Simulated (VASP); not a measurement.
# TiO₂: electron bands, by element

Anatase (TiO₂) in the tetragonal space group I4₁/amd; a = 3.784 Å and c = 9.515 Å. Computed with TPSS in VASP (5 × 5 × 5 k-points). The size of the dots shows how much of each state lies on each element, as shares of the weight projected on atoms.

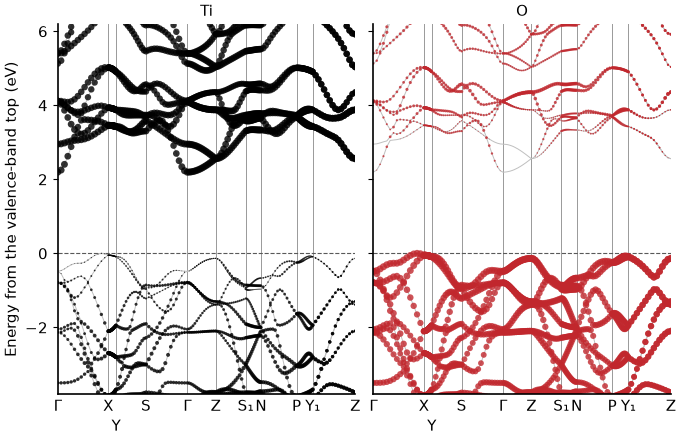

At the valence-band top, between X and Γ (about 13 % of the way from X), 97 % of the weight lies on O and 3 % on Ti. At the conduction-band bottom, at Γ, nearly all of the weight lies on Ti. On the lines shown, the highest filled state is between X and Γ (about 13 % of the way from X), the lowest empty one at Γ. The gap between them is 2.19 eV and indirect; the smallest vertical gap is 2.55 eV, between Z and Γ (about 47 % of the way from Z).

The run (VASP, SCF and bands, TPSS, TiO2, 6 atoms, k-mesh 5×5×5, cutoff 520 eV) took 4.5 min on 8 MPI ranks of Intel Xeon Platinum 8559C (Emerald Rapids), shared host.
